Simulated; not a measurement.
**Mg: symmetry broken, then relaxed**

Aim: for Mg, relax the cell and break the symmetry and see whether a relaxation comes back.

Computed with an electronic-structure code (DFT PBE, scalar-relativistic, plane waves, PAW, unless a step's input says otherwise).

**1. Starting point**

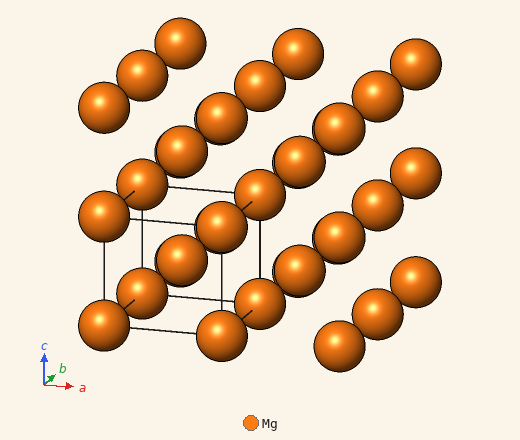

Start, viewed slightly off an axis; magnesium orange. 2×2×2 cells are drawn. Atoms on the faces are drawn again on the opposite ones. The cell drawn here is the conventional one.

As a file:

```xyz
1
Lattice="-1.8360 1.8360 1.6794 1.8360 -1.8360 1.6794 1.8360 1.8360 -1.6794" Properties=species:S:1:pos:R:3 pbc="T T T"
Mg    0.0000    0.0000    0.0000
```

The structure comes from the Materials Project (structure only).

**2. A first look at the start**

input.yaml

```yaml
crystal:
  lattice:
    - [-1.83599163, 1.83599163, 1.67940402]
    - [1.83599163, -1.83599163, 1.67940402]
    - [1.83599163, 1.83599163, -1.67940402]
  atoms:
    - { symbol: Mg, position: [0.0, 0.0, 0.0] }
basis:
  ecutwfc: 420
kpoints:
  mp_grid: { grid: [8, 8, 8] }
hamiltonian:
  xc: pbe
scf:
  occupations: { method: gaussian, width: 0.1 }
output:
  forces: true
  stress: true
  eigenvalues: true
```

Started as:

```
$ dft run input.yaml --threads 1 --pin off --max-ram 2560MiB --backend cpu --events-out ev --progress --plain --runs-dir out
```

The log of the run (excerpt; [...] marks lines left out):

```text
Warning: RAYON_NUM_THREADS=1 ignored (pool sized by the plan → 1); use --threads N
[...]
Pseudopotentials: kind: paw
Pseudopotential: Mg, paw, valence charge 10, recommended cutoff 420 eV (normal), Mg.paw
Functional definition: PBE
[...]
Crystal: 1 atoms, lattice volume = 22.644 Å³
Basis set: ecut = 420 eV, 433 PW (Γ), exchange–correlation on 48×48×48 points (8 copies of the dense FFT grid, shifted against one another)
Bands: 9, of which v1, the nominal top of the filled ones, is band 5 counted from 1 (4 counted from 0)
Symmetry: 16 space group operations
Space group: I4/mmm (ITA 139), of the structure as read, at distance tolerance 2.8e-5 Å
k-points: 59 of 512
[...]
SCF iter   1: F=—  HF=-1923.776564 eV  |F-HF|=—  |Δ(HF+E_count)|=         —  Δρ=4.90e-4  dr2=5.64e-5  ethr=1.77e-3  ⟨swp⟩=5.4  Hψ=3707  notcnv=0
[...]
SCF iter   6: F=-1923.776675 eV  HF=-1923.776675 eV  |F-HF|=2.73e-12  |Δ(HF+E_count)|=  6.43e-11  Δρ=1.30e-7  dr2=1.58e-12  ethr=1.00e-12  ⟨swp⟩=1.2  Hψ=1607  notcnv=0
[...]
SCF converged after 6 iterations
Free energy (F): -1923.776675 eV
[...]
E sigma→0 (E₀):  -1923.776047 eV
Entropy (-TS):   -0.001256 eV (-1.256 meV/atom)
Fermi energy:    5.734037 eV
[...]
--- Forces (eV/Å), atoms counted from 1 ---
  atom   1  Mg     0.00000000     0.00000000    -0.00000000
[...]
--- Stress (GPa, compression-positive) ---
        0.674607       0.000000       0.000000
        0.000000       0.674607       0.000000
        0.000000       0.000000       0.124712
  P = ⅓ Tr σ = 0.4913 GPa (4.913 kbar)
--- Band table (eV; the first three rows and the last of 59) ---
  k-point 0: bands = ["-70.2415", "-36.9798", "-36.9798", "-36.9716", "-1.2235", "17.7259", "19.5784", "19.5784", "19.9124"]
[...]
```

Run time: 0.71 s. Hardware: 1 thread of Arm Neoverse V2, shared host; peak memory 0.24 GiB.

The probe gives pressure 0.5 GPa, largest force 0.00 eV/Å, gap on this mesh none (metal). By this gap the next run takes a mesh of 16×16×16.

**3. The relaxation**

Changes to input.yaml since step 2:

```diff
@@ -10,3 +10,3 @@
 kpoints:
-  mp_grid: { grid: [8, 8, 8] }
+  mp_grid: { grid: [16, 16, 16] }
 hamiltonian:
@@ -19 +19,6 @@
   eigenvalues: true
+relax:
+  adjacent_minimum: "off"
+  f_tol: 0.005
+  max_steps: 80
+  cell: { stress_tol: 0.05 }
```

Started as:

```
$ dft run input.yaml --threads 1 --pin off --max-ram 2560MiB --backend cpu --events-out ev --progress --plain --runs-dir out
```

The log of the run:

```text
Warning: RAYON_NUM_THREADS=1 ignored (pool sized by the plan → 1); use --threads N
Engine: dft, aarch64-unknown-linux-gnu
[... 3 set-up lines as earlier in the session ...]
  parameter kappa = 0.804
  parameter beta = 0.06672455060314922
  exchange = pbe_x(kappa = kappa, mu = beta*pi^2/3)
  correlation = pbe_c(beta = beta)
Crystal: 1 atoms, lattice volume = 22.644 Å³
Basis set: ecut = 420 eV, 433 PW (Γ), exchange–correlation on 48×48×48 points (8 copies of the dense FFT grid, shifted against one another)
Bands: 9, of which v1, the nominal top of the filled ones, is band 5 counted from 1 (4 counted from 0)
[... 2 set-up lines as earlier in the session ...]
k-points: 349 of 4096
Non-local potential: Mg, projectors of the file, l = 0: 3, l = 1: 2, l = 2: 1
PAW form: soft (Blöchl's): semilocal exchange-correlation on the pseudo side does not see the compensation charge
PAW one-centre angular grid: Mg, 110 points (default); XC on 64 Gauss nodes
Initial density: superposition of atomic densities (neutral atoms: chi_scale 0, normalization atom), corrected by the library's trained network
Initial wavefunctions: pseudopotential atomic-orbital guess
Functional: x = pbe(κ = 0.804, μ = 0.2195149727645171), c = pbe(β = 0.06672455060314922)
SCF iter   1: F=—  HF=-1923.774220 eV  |F-HF|=—  |Δ(HF+E_count)|=         —  Δρ=4.17e-4  dr2=3.36e-5  ethr=1.77e-3  ⟨swp⟩=5.4  Hψ=21926  notcnv=0
preconditioner: auto → none  [metal: Δε(μ)=0.029 eV  Ē_g=10.092 eV  σ=0.100 eV  W_gap=0.16  n_scr=0 (ndim 8)  ℏωp=11.0 eV  f_vac=0.000  D(μ)=0.40/eV (n_scr^D=0)]
SCF iter   2: F=—  HF=-1923.774323 eV  |F-HF|=—  |Δ(HF+E_count)|=   1.04e-4  Δρ=2.00e-4  dr2=3.78e-6  ethr=3.36e-7  ⟨swp⟩=2.8  Hψ=7947  notcnv=0
SCF iter   3: F=—  HF=-1923.774327 eV  |F-HF|=—  |Δ(HF+E_count)|=   3.08e-6  Δρ=5.89e-5  dr2=4.02e-7  ethr=3.78e-8  ⟨swp⟩=2.0  Hψ=4519  notcnv=0
iter 4 did not close the SCF: its close was put off for the readings that it lacked (scf_convergence_deferred on its scf_iter line)
SCF iter   4: F=-1923.774327 eV  HF=-1923.774327 eV  |F-HF|=5.99e-9  |Δ(HF+E_count)|=   6.26e-7  Δρ=1.35e-5  dr2=1.57e-8  ethr=4.02e-9  ⟨swp⟩=1.9  Hψ=3480  notcnv=0
iter 5 did not close the SCF: its close was put off for the readings that it lacked (scf_convergence_deferred on its scf_iter line)
SCF iter   5: F=-1923.774327 eV  HF=-1923.774327 eV  |F-HF|=5.48e-11  |Δ(HF+E_count)|=   1.58e-9  Δρ=1.39e-6  dr2=1.92e-10  ethr=1.57e-10  ⟨swp⟩=2.0  Hψ=4870  notcnv=0
SCF iter   6: F=-1923.774327 eV  HF=-1923.774327 eV  |F-HF|=1.36e-12  |Δ(HF+E_count)|=  7.28e-12  Δρ=1.38e-7  dr2=3.17e-12  ethr=1.92e-12  ⟨swp⟩=1.7  Hψ=9514  notcnv=0
SCF 1 converged in 6 iterations: F = -1923.774327 eV  dr2 = 3.17e-12
relax step   1: F+E_penalty+E_count = -1923.77432721 eV  Δ(F+E_penalty+E_count) = +0.000e0 eV  max|allowed force component| = 0.000e0 eV/Å  Δτ_max = 0.0000 Å  P = +0.560 GPa  Ω = 22.644 Å³  (6 SCF iters, dr2 threshold 1.00e-7 eV, accepted)
Crystal: 1 atoms, lattice volume = 22.905 Å³
Initial density: handed on by an earlier stage of this run
Initial wavefunctions: those handed on with the density
iter 1 solved again at ethr=2.82e-8 eV; its pass at ethr=3.10e-3 eV (dr2=2.82e-6 eV) is discarded
SCF iter   1: F=—  HF=-1923.775133 eV  |F-HF|=—  |Δ(HF+E_count)|=         —  Δρ=9.90e-5  dr2=2.56e-6  ethr=2.82e-8  ⟨swp⟩=3.2  Hψ=30878  notcnv=0
preconditioner: auto → none  [metal: Δε(μ)=0.014 eV  Ē_g=10.022 eV  σ=0.100 eV  W_gap=0.08  n_scr=0 (ndim 8)  ℏωp=11.0 eV  f_vac=0.000  D(μ)=0.38/eV (n_scr^D=0)]
SCF iter   2: F=—  HF=-1923.775128 eV  |F-HF|=—  |Δ(HF+E_count)|=   5.50e-6  Δρ=4.97e-5  dr2=6.28e-7  ethr=2.56e-8  ⟨swp⟩=1.0  Hψ=3141  notcnv=0
SCF iter   3: F=-1923.775126 eV  HF=-1923.775126 eV  |F-HF|=3.30e-10  |Δ(HF+E_count)|=   1.37e-6  Δρ=2.53e-6  dr2=7.84e-10  ethr=1.00e-9  ⟨swp⟩=3.3  Hψ=12828  notcnv=0
SCF 2 converged in 3 iterations: F = -1923.775126 eV  dr2 = 7.84e-10
relax step   2: F+E_penalty+E_count = -1923.77512618 eV  Δ(F+E_penalty+E_count) = -7.990e-4 eV  max|allowed force component| = 0.000e0 eV/Å  Δτ_max = 0.0000 Å  P = +0.127 GPa  Ω = 22.905 Å³  energy of the carried Pulay correction = -5.508e-6 eV  (3 SCF iters, dr2 threshold 1.00e-7 eV, accepted)
Crystal: 1 atoms, lattice volume = 23.001 Å³
iter 1 solved again at ethr=1.30e-8 eV; its pass at ethr=3.10e-3 eV (dr2=1.30e-6 eV) is discarded
SCF iter   1: F=—  HF=-1923.775276 eV  |F-HF|=—  |Δ(HF+E_count)|=         —  Δρ=6.03e-5  dr2=8.87e-7  ethr=1.30e-8  ⟨swp⟩=3.2  Hψ=31029  notcnv=0
preconditioner: auto → none  [metal: Δε(μ)=0.010 eV  Ē_g=9.996 eV  σ=0.100 eV  W_gap=0.06  n_scr=0 (ndim 8)  ℏωp=10.9 eV  f_vac=0.000  D(μ)=0.37/eV (n_scr^D=0)]
SCF iter   2: F=—  HF=-1923.775274 eV  |F-HF|=—  |Δ(HF+E_count)|=   1.85e-6  Δρ=2.99e-5  dr2=2.05e-7  ethr=8.87e-9  ⟨swp⟩=1.0  Hψ=3141  notcnv=0
SCF iter   3: F=-1923.775274 eV  HF=-1923.775274 eV  |F-HF|=1.73e-10  |Δ(HF+E_count)|=   1.62e-7  Δρ=1.69e-6  dr2=3.99e-10  ethr=1.00e-9  ⟨swp⟩=5.8  Hψ=16753  notcnv=0
SCF 3 converged in 3 iterations: F = -1923.775274 eV  dr2 = 3.99e-10
relax step   3: F+E_penalty+E_count = -1923.77527355 eV  Δ(F+E_penalty+E_count) = -1.474e-4 eV  max|allowed force component| = 0.000e0 eV/Å  Δτ_max = 0.0000 Å  P = -0.032 GPa  Ω = 23.001 Å³  energy of the carried Pulay correction = -7.576e-6 eV  (3 SCF iters, dr2 threshold 1.00e-7 eV, accepted)
Crystal: 1 atoms, lattice volume = 22.978 Å³
iter 1 solved again at ethr=3.93e-9 eV; its pass at ethr=3.10e-3 eV (dr2=3.93e-7 eV) is discarded
SCF iter   1: F=—  HF=-1923.775301 eV  |F-HF|=—  |Δ(HF+E_count)|=         —  Δρ=3.14e-5  dr2=2.20e-7  ethr=3.93e-9  ⟨swp⟩=3.2  Hψ=31017  notcnv=0
preconditioner: auto → none  [metal: Δε(μ)=0.020 eV  Ē_g=10.003 eV  σ=0.100 eV  W_gap=0.11  n_scr=0 (ndim 8)  ℏωp=11.0 eV  f_vac=0.000  D(μ)=0.38/eV (n_scr^D=0)]
SCF iter   2: F=—  HF=-1923.775299 eV  |F-HF|=—  |Δ(HF+E_count)|=   1.26e-6  Δρ=1.56e-5  dr2=5.07e-8  ethr=2.20e-9  ⟨swp⟩=1.0  Hψ=3141  notcnv=0
SCF iter   3: F=-1923.775299 eV  HF=-1923.775299 eV  |F-HF|=1.02e-10  |Δ(HF+E_count)|=   1.46e-8  Δρ=8.42e-7  dr2=1.31e-10  ethr=1.26e-10  ⟨swp⟩=5.3  Hψ=12185  notcnv=0
SCF 4 converged in 3 iterations: F = -1923.775299 eV  dr2 = 1.31e-10
relax step   4: F+E_penalty+E_count = -1923.77529936 eV  Δ(F+E_penalty+E_count) = -2.581e-5 eV  max|allowed force component| = 0.000e0 eV/Å  Δτ_max = 0.0000 Å  P = -0.003 GPa  Ω = 22.978 Å³  energy of the carried Pulay correction = -7.166e-6 eV  (3 SCF iters, dr2 threshold 1.26e-8 eV, accepted)
Initial wavefunctions: pseudopotential atomic-orbital guess (no wavefunctions were taken with the density)
iter 1 solved again at ethr=1.88e-8 eV; its pass at ethr=3.10e-3 eV (dr2=1.88e-6 eV) is discarded
SCF iter   1: F=—  HF=-1923.775307 eV  |F-HF|=—  |Δ(HF+E_count)|=         —  Δρ=3.62e-5  dr2=6.81e-9  ethr=1.88e-8  ⟨swp⟩=3.7  Hψ=31367  notcnv=0
SCF iter   2: F=—  HF=-1923.775306 eV  |F-HF|=—  |Δ(HF+E_count)|=   1.38e-6  Δρ=1.81e-5  dr2=1.67e-9  ethr=6.81e-11  ⟨swp⟩=2.1  Hψ=4155  notcnv=0
SCF iter   3: F=-1923.775306 eV  HF=-1923.775306 eV  |F-HF|=1.10e-10  |Δ(HF+E_count)|=   2.79e-7  Δρ=3.71e-7  dr2=2.42e-12  ethr=1.00e-12  ⟨swp⟩=4.9  Hψ=15581  notcnv=0
SCF 5 converged in 3 iterations: F = -1923.775306 eV  dr2 = 2.42e-12
relax step   5: F+E_penalty+E_count = -1923.77530616 eV  Δ(F+E_penalty+E_count) = -6.801e-6 eV  max|allowed force component| = 0.000e0 eV/Å  Δτ_max = 0.0000 Å  P = -0.003 GPa  Ω = 22.978 Å³  stress off target by 1.44e-2 GPa  SCF on the basis re-selected at this cell (its energy is not comparable with the rows above)  (3 SCF iters)
basis re-selected at this cell: Δ(F+E_penalty+E_count) = -6.801e-6 eV, ΔP = -0.000 GPa vs the last step (what re-selecting the basis moved, of the pressure what is left beyond the Pulay correction that the steps carried, after the strain that the cell walked since its last selection, with what the two solves' SCF thresholds leave and, on support functions, any second-order correction that the steps lacked; it is no measure of the basis error at this ecutwfc). This SCF's stress stands 1.44e-2 GPa from its target on what of the cell is left free (relax.cell.stress_tol is 5.00e-2 GPa) and its largest allowed force component is 0.00e0 eV/Å (relax.f_tol is 5.00e-3 eV/Å): within both
SCF converged after 3 iterations
Free energy (F): -1923.775306 eV
Harris-Foulkes:  -1923.775306 eV  (|F-HF|=1.10e-10)
Internal energy: -1923.773430 eV  (E = F + TS)
E sigma→0 (E₀):  -1923.774368 eV
Entropy (-TS):   -0.001876 eV (-1.876 meV/atom)
Fermi energy:    5.714771 eV
--- Per-component energies (eV) ---
  E_band       = -357.724818
  E_kinetic    = 74.808791
  E_local      = -1620.615828  (includes V_loc(G=0)·N_el)
  E_nonlocal   = 95.726566
  E_hartree    = 578.671353
  E_xc         = -28.398976
  E_vxc        = -36.634725  (∫ρ·V_xc dr)
  E_paw        = -292.561335  (= ΣΔE_a)
  E_vpaw       = -28.352362  (= ΣTr[D̂ρ^β])
  E_aug_tail   = -0.000003  (compensation charges beyond the density's cutoff)
  E_ewald      = -731.403998
  E_smearing   = -0.001876  (= −TS)
  E_closure    = -0.000000  (closes the sum)
  Σ components = -1923.775306   (vs F -1923.775306, Δ=0.00e0)
--- Forces (eV/Å), atoms counted from 1 ---
  atom   1  Mg     0.00000000     0.00000000    -0.00000000
  max |Σ_I F_I| component: 2.96e-31 eV/Å
--- Stress (GPa, compression-positive) ---
       -0.011477      -0.000000       0.000000
       -0.000000      -0.011477       0.000000
        0.000000      -0.000000       0.014357
  P = ⅓ Tr σ = -0.0029 GPa (-0.029 kbar)
--- Band table (eV; the first three rows and the last of 349) ---
  k-point 0: bands = ["-70.3826", "-37.1214", "-37.1214", "-37.1155", "-1.2810", "17.7061", "19.2145", "19.2145", "19.8511"]
  k-point 1: bands = ["-70.3825", "-37.1226", "-37.1213", "-37.1159", "-1.1932", "16.6580", "18.8110", "18.8209", "19.1531"]
  k-point 2: bands = ["-70.3821", "-37.1262", "-37.1212", "-37.1170", "-0.9303", "14.6762", "18.0138", "18.1224", "18.9659"]
  k-point 348: bands = ["-70.3770", "-37.1472", "-37.1472", "-37.1367", "8.9570", "8.9570", "9.3113", "9.8138", "10.7166"]
--- Relaxed structure (4 steps of the walk, 4 accepted, 1 SCFs on fresh bases) ---
  F+E_penalty+E_count = -1923.77530616 eV   max|allowed force component| = 0.000e0 eV/Å   (the final SCF, on the basis selected at the relaxed cell)
  cell:  # Å, volume = 22.9778 Å³
    - [-1.8355793348431482, 1.8355793348431482, 1.7049142795415446]
    - [1.8355793348431482, -1.8355793348431482, 1.7049142795415446]
    - [1.8355793348431482, 1.8355793348431482, -1.7049142795415446]
  atoms:
    - { symbol: Mg, position: [0.0, 0.0, 0.0] }
```

Run time: 17 s. Hardware: 1 thread of Arm Neoverse V2, shared host; peak memory 0.35 GiB.

Step by step:

| step | energy from step 1 (eV/cell) | largest force component (eV/Å) | pressure (GPa) | volume (Å³) |
| --- | --- | --- | --- | --- |
| 1 | 0.0000 | 0.0000 | 0.56 | 22.64 |
| 2 | -0.0008 | 0.0000 | 0.13 | 22.91 |
| 3 | -0.0009 | 0.0000 | -0.03 | 23.00 |
| 4 | -0.0010 | 0.0000 | 0.00 | 22.98 |
| 5 | -0.0010 | 0.0000 | 0.00 | 22.98 |

Step 1 is the start. Step 5 repeats the geometry before it on a plane-wave basis chosen anew for that cell, so its energy need not be comparable with the rows above.

Lengths and angles in the start's conventional setting:

|  | before | after | change |
| --- | --- | --- | --- |
| a (Å) | 3.672 | 3.671 | 0.0 % |
| b (Å) | 3.672 | 3.671 | 0.0 % |
| c (Å) | 3.359 | 3.410 | +1.5 % |
| volume (Å³/atom) | 22.64 | 22.98 | +1.5 % |
| shortest distance (Å) | 3.092 | 3.106 | +0.4 % |
| space group (0.01 Å) | I4/mmm | I4/mmm | same |

The run keeps the 16 symmetry operations of the start, so it could not have lowered the symmetry.

**4. The undisturbed cell**

input.yaml

```yaml
crystal:
  lattice:
    - [-1.8355793348, 1.8355793348, 1.7049142795]
    - [1.8355793348, -1.8355793348, 1.7049142795]
    - [1.8355793348, 1.8355793348, -1.7049142795]
  atoms:
    - { symbol: Mg, position: [0.0, 0.0, 0.0] }
basis:
  ecutwfc: 420
kpoints:
  mp_grid: { grid: [14, 14, 14] }
hamiltonian:
  xc: pbe
scf:
  occupations: { method: gaussian, width: 0.15 }
output:
  forces: true
  stress: true
  eigenvalues: true
```

Started as:

```
$ dft run input.yaml --threads 1 --pin off --max-ram 2560MiB --backend cpu --events-out ev --progress --plain --runs-dir out
```

The log of the run (excerpt; [...] marks lines left out):

```text
Warning: RAYON_NUM_THREADS=1 ignored (pool sized by the plan → 1); use --threads N
[...]
[... 3 set-up lines as earlier in the session ...]
[...]
Crystal: 1 atoms, lattice volume = 22.978 Å³
Basis set: ecut = 420 eV, 433 PW (Γ), exchange–correlation on 48×48×48 points (8 copies of the dense FFT grid, shifted against one another)
Bands: 9, of which v1, the nominal top of the filled ones, is band 5 counted from 1 (4 counted from 0)
[... 2 set-up lines as earlier in the session ...]
k-points: 244 of 2744
[...]
SCF iter   1: F=—  HF=-1923.775910 eV  |F-HF|=—  |Δ(HF+E_count)|=         —  Δρ=4.74e-4  dr2=5.04e-5  ethr=1.77e-3  ⟨swp⟩=5.2  Hψ=15116  notcnv=0
[...]
SCF iter   6: F=-1923.776029 eV  HF=-1923.776029 eV  |F-HF|=6.82e-13  |Δ(HF+E_count)|=  3.89e-11  Δρ=3.58e-8  dr2=1.23e-13  ethr=1.00e-12  ⟨swp⟩=1.1  Hψ=6497  notcnv=0
[...]
SCF converged after 6 iterations
Free energy (F): -1923.776029 eV
[...]
E sigma→0 (E₀):  -1923.773360 eV
Entropy (-TS):   -0.005338 eV (-5.338 meV/atom)
Fermi energy:    5.656354 eV
[...]
--- Forces (eV/Å), atoms counted from 1 ---
  atom   1  Mg     0.00000000     0.00000000     0.00000000
[...]
--- Stress (GPa, compression-positive) ---
       -0.189880      -0.000000       0.000000
       -0.000000      -0.189880      -0.000000
       -0.000000      -0.000000       0.287897
  P = ⅓ Tr σ = -0.0306 GPa (-0.306 kbar)
--- Band table (eV; the first three rows and the last of 244) ---
  k-point 0: bands = ["-70.3842", "-37.1233", "-37.1233", "-37.1161", "-1.2810", "17.7060", "19.2145", "19.2145", "19.8516"]
[...]
```

Run time: 2.2 s. Hardware: 1 thread of Arm Neoverse V2, shared host; peak memory 0.3 GiB.

The reference gives a free energy of -1923.7760 eV, pressure -0.03 GPa, largest force 0.000 eV/Å and gap on the mesh none (metal).

**5. The disturbance**

Cell sheared at random, sigma 0.06. Displacements in the unstrained cell, with the mean shift removed:

```tsv
atom	ux (Å)	uy (Å)	uz (Å)
Mg1	0.000	0.000	0.000
```

Strain (xx, yy, zz, yz, xz, xy; engineering shear): (-0.0370, 0.0311, 0.0059, -0.0412, -0.1509, 0.0288).

**6. Single point of the disturbed structure**

input.yaml

```yaml
crystal:
  lattice:
    - [-1.8698369856, 1.8312059174, 1.8157180568]
    - [1.6125217692, -1.9013734764, 1.6142273563]
    - [1.9226972735, 1.9542337643, -1.891263275]
  atoms:
    - { symbol: Mg, position: [0.0, 0.0, 0.0] }
basis:
  ecutwfc: 420
kpoints:
  mp_grid: { grid: [14, 14, 14] }
hamiltonian:
  xc: pbe
scf:
  occupations: { method: gaussian, width: 0.15 }
output:
  forces: true
  stress: true
  eigenvalues: true
```

Started as:

```
$ dft run input.yaml --threads 1 --pin off --max-ram 2560MiB --backend cpu --events-out ev --progress --plain --runs-dir out
```

The log of the run (excerpt; [...] marks lines left out):

```text
Warning: RAYON_NUM_THREADS=1 ignored (pool sized by the plan → 1); use --threads N
[...]
[... 3 set-up lines as earlier in the session ...]
[...]
Crystal: 1 atoms, lattice volume = 22.802 Å³
Basis set: ecut = 420 eV, 443 PW (Γ), exchange–correlation on 48×40×48 points (8 copies of the dense FFT grid, shifted against one another)
Bands: 9, of which v1, the nominal top of the filled ones, is band 5 counted from 1 (4 counted from 0)
Symmetry: 2 space group operations
Space group: P-1 (ITA 2), of the structure as read, at distance tolerance 2.8e-5 Å
k-points: 1376 of 2744
[...]
SCF iter   1: F=—  HF=-1923.723859 eV  |F-HF|=—  |Δ(HF+E_count)|=         —  Δρ=4.31e-4  dr2=3.19e-5  ethr=1.77e-3  ⟨swp⟩=5.2  Hψ=85404  notcnv=0
[...]
SCF iter   6: F=-1923.723975 eV  HF=-1923.723975 eV  |F-HF|=1.25e-10  |Δ(HF+E_count)|=   9.87e-9  Δρ=1.10e-6  dr2=1.91e-10  ethr=2.14e-10  ⟨swp⟩=2.4  Hψ=42263  notcnv=0
[...]
SCF converged after 6 iterations
Free energy (F): -1923.723975 eV
[...]
E sigma→0 (E₀):  -1923.721618 eV
Entropy (-TS):   -0.004713 eV (-4.713 meV/atom)
Fermi energy:    5.727607 eV
[...]
--- Forces (eV/Å), atoms counted from 1 ---
  atom   1  Mg     0.00000000     0.00000000     0.00000000
[...]
--- Stress (GPa, compression-positive) ---
        0.509488      -0.368116       4.368461
       -0.368116       1.494886       0.933220
        4.368461       0.933220       0.936440
  P = ⅓ Tr σ = 0.9803 GPa (9.803 kbar)
--- Band table (eV; the first three rows and the last of 1376) ---
  k-point 0: bands = ["-70.3203", "-37.0580", "-37.0547", "-37.0522", "-1.2525", "17.4950", "17.9482", "19.1267", "19.2163"]
[...]
```

Wall time 12 s (1 thread of Arm Neoverse V2, shared host); peak memory 0.54 GiB.

(Part 1 of 2 ends here.)
